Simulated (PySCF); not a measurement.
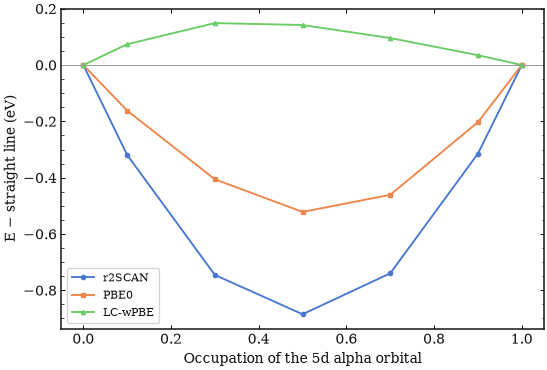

One 5d alpha orbital of neutral hafnium ([Xe] 4f¹⁴ 5d² 6s²) is emptied in steps. The plot gives the energy less the straight line between the integer ends. PySCF, def2-TZVP with a 60-electron core potential, unrestricted single determinants, no spin-orbit coupling.

Q: What do the curves say about each method?

A: r2SCAN: convex (delocalisation error), largest departure −0.88 eV, removal energy 7.232 eV; PBE0: convex (delocalisation error), largest departure −0.52 eV, removal energy 6.715 eV; LC-wPBE: concave (localisation error), largest departure 0.15 eV, removal energy 6.489 eV. The measured removal energy is 6.825 eV. The exact energy is a straight line between whole electron numbers.

Time and hardware: 3 timed runs behind this took 4.6 to 8.4 s of wall time each, on one thread of Arm Neoverse V1. The hosts were shared with other jobs.
